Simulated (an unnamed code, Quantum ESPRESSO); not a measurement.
## SiC (Moissanite 3C): Raman and infrared activity

Wanted: vibrational spectra of SiC (Moissanite 3C) from linear and non-linear response.

Method: DFT LDA, scalar-relativistic, plane waves, PseudoDojo norm-conserving pseudopotentials, in Quantum ESPRESSO 8.0 development, patched.

**What experiment says.**

“On melting of silicon carbide under pressure” (2012, arxiv:1210.3244) quotes from earlier work for SiC, 3C polytype (zincblende) (single crystals from silicon oxide and carbon black reaction at 2800 K, annealed in air): lattice constant a (a of cubic 3C-SiC starting crystals) 4.357 Å [Starting-material characterisation; no method, uncertainty or temperature given].

“Infrared properties of SiC particles” (1999, arxiv:astro-ph/9903031) quotes from earlier work for SiC, 3C (beta, cubic zinc blende) (literature average; scatter up to 0.2): ε∞ (high-frequency dielectric constant) 6.49 [average of published experimental values; polytype label garbled in the row, 3C inferred …].

For SiC, zincblende 3C (polycrystalline, some 6H present) (un-implanted polycrystalline wafer, mainly 3C with some 6H), “The effects of helium, strontium, and silver triple ions implanted into SiC” (2023, pmc:10585298) gives, by Raman spectroscopy, 532 nm: Raman mode (TO, upper component of the split transverse peak) about 794.3 cm⁻¹ [polycrystalline mixed 3C/6H wafer; TO peak is split, unlike ideal 3C].

“Optical properties of silicon carbide for astrophysical applications I. New laboratory infrared reflectance spectra and optical constants” (2008, arxiv:0803.1210) reports for SiC, 3C (zinc blende), by FTIR reflectance, classical dispersion analysis (high-purity CVD 3C-SiC wafer, 292 K): infrared mode (TO at Gamma) about 797.5 cm⁻¹ [TO position from reflectance band and dispersion fit; imperfect surface polish].

## 1. Set-up

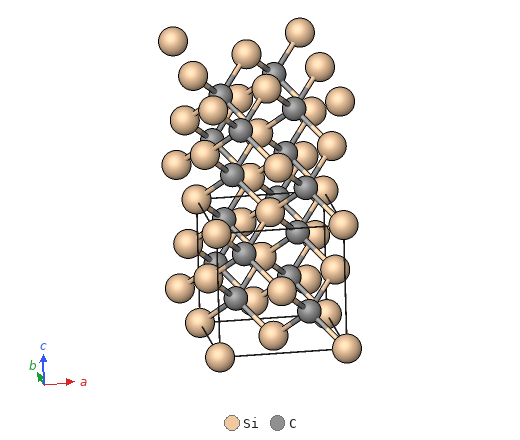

Start, viewed slightly off an axis; silicon light orange, carbon grey. 1×2×2 cells are drawn. This picture shows the conventional cell, with its axes. Bonds to atoms that aren't drawn are left out. Some periodic images of atoms are drawn too.

## 2. A first look

Before anything dear is run, a loose run with smearing shows whether this is a metal and how far the cell is from rest.

probe.in reads:

```
 &control
    calculation='scf',
    prefix='x',
    outdir='./tmp',
    pseudo_dir='./pseudo',
    tprnfor=.true.,
    tstress=.true.,
    verbosity='high',
 /
 &system
    ibrav=0,
    nat=2,
    ntyp=2,
    ecutwfc=82.0,
    occupations='smearing',
    smearing='gaussian',
    degauss=0.01,
 /
 &electrons
    conv_thr=1.0d-07,
    mixing_beta=0.7,
    electron_maxstep=100,
 /
ATOMIC_SPECIES
 Si     28.0850  Si.upf
 C      12.0110  C.upf
CELL_PARAMETERS angstrom
    -2.179000000    0.000000000    2.179000000
     0.000000000    2.179000000    2.179000000
    -2.179000000    2.179000000    0.000000000
ATOMIC_POSITIONS crystal
 Si     0.000000000   0.000000000   0.000000000
 C      0.250000000   0.250000000   0.250000000
K_POINTS automatic
 8 8 8 0 0 0
```

The run is started by

```
> OMP_NUM_THREADS=1 mpirun -n 4 pw.x -nk 4 -in probe.in > probe.out
```

The program printed:

```text
[banners, grids, parts of the stress and lines that vanish by symmetry left out]
Program PWSCF v.8.0dev
     Message from routine setup:
     using ibrav=0 with symmetry is DISCOURAGED, use correct ibrav instead
[...]
kinetic-energy cutoff     =      82.0000  Ry
     charge density cutoff     =     328.0000  Ry
     scf convergence threshold =      1.0E-07
[...]
Exchange-correlation= SLA-PW-NOGX-NOGC
                           (   1   4   0   0   0   0   0)
[...]
24 Sym. Ops. (no inversion) found
[...]
(     0          1          0      )
                  (     0          0          1      )
[...]
(  0.0000000  1.0000000  0.0000000 )
                  ( -0.0000000 -0.0000000  1.0000000 )
[...]
(     1          0         -1      )
                  (     0          0         -1      )
[...]
(  0.0000000  1.0000000  0.0000000 )
[...]
(    -1          0          1      )
                  (    -1          0          0      )
[...]
( -0.0000000 -0.0000000  1.0000000 )
                  (  0.0000000 -1.0000000 -0.0000000 )
[...]
number of k points=    29  Gaussian smearing, width (Ry)=  0.0100
[...]
End of self-consistent calculation
[...]
the Fermi energy is     9.9920 ev
!    total energy              =     -20.63318244 Ry
[...]
convergence has been achieved in   8 iterations
[...]
atom    1 type  1   force =    -0.00000000   -0.00000000    0.00000000
     atom    2 type  2   force =     0.00000000    0.00000000   -0.00000000
[...]
Total force =     0.000000     Total SCF correction =     0.000000
[...]
total   stress  (Ry/bohr**3)                   (kbar)     P=      -49.53
[...]
XML data file, charge density, pseudopotentials, collected wavefunctions

   JOB DONE.
```

The job ended after 4.4 s (4 MPI ranks of Arm Neoverse N1, shared host; 17 s of CPU time).

This step gave:

```yaml
volume_per_atom: 10.35 Å³
pressure: -4.953 GPa
gap_on_the_k_mesh: 1.328 eV
```

A gap of 1.3 eV opens on this mesh, so the crystal is taken as an insulator; the start stands at -5.0 GPa.

## 3. Relaxation

The harmonic expansion starts where the forces on the atoms vanish, and stress shifts the frequencies, so cell and atoms are relaxed with tight thresholds.

relax.in reads:

```
 &control
    calculation='vc-relax',
    prefix='x',
    outdir='./tmp',
    pseudo_dir='./pseudo',
    tprnfor=.true.,
    tstress=.true.,
    forc_conv_thr=2.0d-05,
    etot_conv_thr=1.0d-07,
    nstep=40,
 /
 &system
    ibrav=0,
    nat=2,
    ntyp=2,
    ecutwfc=82.0,
    occupations='fixed',
    nbnd=6,
 /
 &electrons
    conv_thr=1.0d-11,
    mixing_beta=0.7,
    electron_maxstep=100,
 /
 &ions
 /
 &cell
    press_conv_thr=0.2,
 /
ATOMIC_SPECIES
 Si     28.0850  Si.upf
 C      12.0110  C.upf
CELL_PARAMETERS angstrom
    -2.179000000    0.000000000    2.179000000
     0.000000000    2.179000000    2.179000000
    -2.179000000    2.179000000    0.000000000
ATOMIC_POSITIONS crystal
 Si     0.000000000   0.000000000   0.000000000
 C      0.250000000   0.250000000   0.250000000
K_POINTS automatic
 12 12 12 0 0 0
```

The run is started by

```
> OMP_NUM_THREADS=1 mpirun -n 4 pw.x -nk 4 -in relax.in > relax.out
```

The program printed:

```text
[banners, grids, parts of the stress and lines that vanish by symmetry left out]
[banner, memory and clock lines left out]
Program PWSCF v.8.0dev

[...]
kinetic-energy cutoff     =      82.0000  Ry
     charge density cutoff     =     328.0000  Ry
     scf convergence threshold =      1.0E-11
[...]
energy convergence thresh.=      1.0E-07
     force convergence thresh. =      2.0E-05
     press convergence thresh. =      2.0E-01
     Exchange-correlation= SLA-PW-NOGX-NOGC
                           (   1   4   0   0   0   0   0)
[...]
24 Sym. Ops. (no inversion) found
[...]
number of k points=    72
[...]
End of self-consistent calculation
[...]
highest occupied, lowest unoccupied level (ev):     9.2522   10.5812
!    total energy              =     -20.63327135 Ry
[...]
convergence has been achieved in  17 iterations
[...]
atom    1 type  1   force =    -0.00000000   -0.00000000    0.00000000
     atom    2 type  2   force =    -0.00000000    0.00000000   -0.00000000
     Total force =     0.000000     Total SCF correction =     0.000000
[...]
total   stress  (Ry/bohr**3)                   (kbar)     P=      -49.65
[...]
number of bfgs steps    =   0
[...]
CELL_PARAMETERS (angstrom)
[...]
ATOMIC_POSITIONS (crystal)
Si               0.0000000000        0.0000000000       -0.0000000000
C                0.2500000000        0.2500000000        0.2500000000
[...]
New effective cutoffs (rho, wfc):  333.32   83.39
[...]
End of self-consistent calculation
[...]
highest occupied, lowest unoccupied level (ev):     9.5730   10.8813
!    total energy              =     -20.63379970 Ry
[...]
convergence has been achieved in  10 iterations
[...]
atom    1 type  1   force =    -0.00000000   -0.00000000    0.00000000
     atom    2 type  2   force =    -0.00000000    0.00000000    0.00000000
     Total force =     0.000000     Total SCF correction =     0.000000
[...]
total   stress  (Ry/bohr**3)                   (kbar)     P=        6.45
[...]
number of bfgs steps    =   1
[...]
CELL_PARAMETERS (angstrom)
[...]
ATOMIC_POSITIONS (crystal)
Si               0.0000000000        0.0000000000       -0.0000000000
C                0.2500000000        0.2500000000        0.2500000000
[...]
New effective cutoffs (rho, wfc):  332.67   83.23
[...]
End of self-consistent calculation
[...]
highest occupied, lowest unoccupied level (ev):     9.5362   10.8469
!    total energy              =     -20.63380804 Ry
[...]
convergence has been achieved in  12 iterations
[...]
atom    1 type  1   force =    -0.00000000    0.00000000   -0.00000000
     atom    2 type  2   force =     0.00000000    0.00000000    0.00000000
     Total force =     0.000000     Total SCF correction =     0.000000
[...]
total   stress  (Ry/bohr**3)                   (kbar)     P=       -0.21
[...]
number of bfgs steps    =   2
[...]
small trust_radius: resetting bfgs history
[...]
CELL_PARAMETERS (angstrom)
[...]
ATOMIC_POSITIONS (crystal)
Si              -0.0000000000        0.0000000000        0.0000000000
C                0.2500000000        0.2500000000        0.2500000000
[...]
New effective cutoffs (rho, wfc):  332.70   83.24
[...]
End of self-consistent calculation
[...]
highest occupied, lowest unoccupied level (ev):     9.5375   10.8482
!    total energy              =     -20.63380805 Ry
[...]
convergence has been achieved in   7 iterations
[...]
atom    1 type  1   force =     0.00000000    0.00000000    0.00000000
     atom    2 type  2   force =     0.00000000    0.00000000    0.00000000
     Total force =     0.000000     Total SCF correction =     0.000000
[...]
total   stress  (Ry/bohr**3)                   (kbar)     P=        0.03
[...]
bfgs converged in   4 scf cycles and   3 bfgs steps
[...]
End of BFGS Geometry Optimization
     Final enthalpy           =     -20.6338080513 Ry
     File ./tmp/x.bfgs deleted, as requested
[...]
CELL_PARAMETERS (angstrom)
[...]
ATOMIC_POSITIONS (crystal)
Si              -0.0000000000        0.0000000000        0.0000000000
C                0.2500000000        0.2500000000        0.2500000000
[...]
Final scf calculation at the relaxed structure.
[...]
kinetic-energy cutoff     =      82.0000  Ry
     charge density cutoff     =     328.0000  Ry
     scf convergence threshold =      1.0E-13
[...]
press convergence thresh. =      2.0E-01
     Exchange-correlation= SLA-PW-NOGX-NOGC
                           (   1   4   0   0   0   0   0)
[...]
24 Sym. Ops. (no inversion) found
[...]
number of k points=    72
[...]
End of self-consistent calculation
[...]
highest occupied, lowest unoccupied level (ev):     9.5377   10.8482
!    total energy              =     -20.63379392 Ry
[...]
convergence has been achieved in  18 iterations
[...]
atom    1 type  1   force =     0.00000000    0.00000000    0.00000000
     atom    2 type  2   force =    -0.00000000   -0.00000000    0.00000000
     Total force =     0.000000     Total SCF correction =     0.000000
[...]
total   stress  (Ry/bohr**3)                   (kbar)     P=       -0.16
[...]
XML data file, charge density, pseudopotentials, collected wavefunctions
```

It took 44 s on 4 MPI ranks.

Step by step:

```csv
step,energy less that of the first step (eV),largest force (eV/Å),pressure (GPa),volume (Å³)
1,0.0000,0.0000,-4.96,20.69
2,-0.0072,0.0000,0.65,20.17
3,-0.0073,0.0000,-0.02,20.23
4,-0.0073,0.0000,0.00,20.23
5,-0.0071,0.0000,-0.02,20.23
```

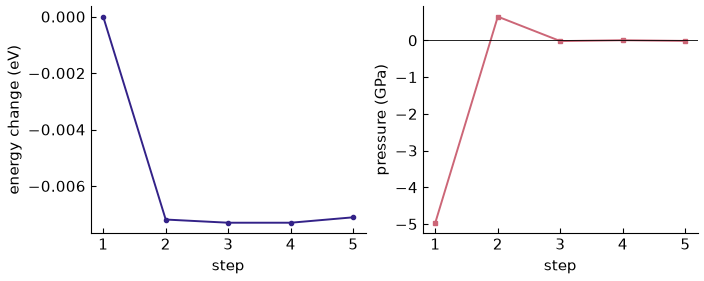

Energy and pressure along the relaxation.

```csv
"conventional cell, symmetrised",before,after,change
a (Å),4.358,4.325,-0.8 %
b (Å),4.358,4.325,-0.8 %
c (Å),4.358,4.325,-0.8 %
volume (Å³/atom),10.35,10.11,-2.2 %
```

Final coordinates:

```
Si C
1.0
    -2.16262    0.00000    2.16262
     0.00000    2.16262    2.16262
    -2.16262    2.16262    0.00000
Si C
1 1
Direct
  0.00000 0.00000 0.00000
  0.25000 0.25000 0.25000
```

The last row of the table of steps is pw.x's closing run on a basis chosen anew for the final cell, so its energy can jump.

Numbers from this step:

```yaml
volume_per_atom: 10.11 Å³
pressure: -0.016 GPa
gap_on_the_k_mesh: 1.311 eV
```

The volume changes by -2.2 % from the cell with which this run began.

## 4. Ground state

Perturbation theory inherits every error of the wavefunctions, so the threshold is set near the limit of the arithmetic. With a gap, occupations are fixed, which also allows the response to an electric field.

scf.in reads:

```
 &control
    calculation='scf',
    prefix='x',
    outdir='./tmp',
    pseudo_dir='./pseudo',
    tprnfor=.true.,
    tstress=.true.,
 /
 &system
    ibrav=0,
    nat=2,
    ntyp=2,
    ecutwfc=82.0,
    occupations='fixed',
    nbnd=6,
 /
 &electrons
    conv_thr=1.0d-12,
    mixing_beta=0.7,
    electron_maxstep=100,
 /
ATOMIC_SPECIES
 Si     28.0850  Si.upf
 C      12.0110  C.upf
CELL_PARAMETERS angstrom
    -2.162620712    0.000000000    2.162620712
     0.000000000    2.162620712    2.162620712
    -2.162620712    2.162620712    0.000000000
ATOMIC_POSITIONS crystal
 Si     0.000000000   0.000000000   0.000000000
 C      0.250000000   0.250000000   0.250000000
K_POINTS automatic
 12 12 12 0 0 0
```

The run is started by

```
> OMP_NUM_THREADS=1 mpirun -n 4 pw.x -nk 4 -in scf.in > scf.out
```

The program printed:

```text
[banners, grids, parts of the stress and lines that vanish by symmetry left out]
[banner, memory and clock lines left out]
Program PWSCF v.8.0dev

[...]
kinetic-energy cutoff     =      82.0000  Ry
     charge density cutoff     =     328.0000  Ry
     scf convergence threshold =      1.0E-12
[...]
Exchange-correlation= SLA-PW-NOGX-NOGC
                           (   1   4   0   0   0   0   0)
[...]
24 Sym. Ops. (no inversion) found
[...]
number of k points=    72
[...]
c_bands:  1 eigenvalues not converged
[...]
End of self-consistent calculation
[...]
highest occupied, lowest unoccupied level (ev):     9.5377   10.8482
!    total energy              =     -20.63379392 Ry
[...]
convergence has been achieved in  13 iterations
[...]
atom    1 type  1   force =    -0.00000000   -0.00000000   -0.00000000
     atom    2 type  2   force =    -0.00000000   -0.00000000    0.00000000
     Total force =     0.000000     Total SCF correction =     0.000000
[...]
total   stress  (Ry/bohr**3)                   (kbar)     P=       -0.16
[...]
XML data file, charge density, pseudopotentials, collected wavefunctions
```

Run time: 11 s. Hardware: 4 MPI ranks.

The cell stands at -0.016 GPa, close enough for phonons.

(Continued in part 2 of 3.)

[Host names and launcher messages were left out of these logs when they were recorded.]

[Logs are printed without paths, hosts, clocks, repeated set-up lines and the standing remarks that a program may print on its own settings, such as how far it seeks lower states.]

[Hosts, paths, dates, database ids (printed as entryN), source tags and the programs' standing remarks are cut or masked in the printed files.]
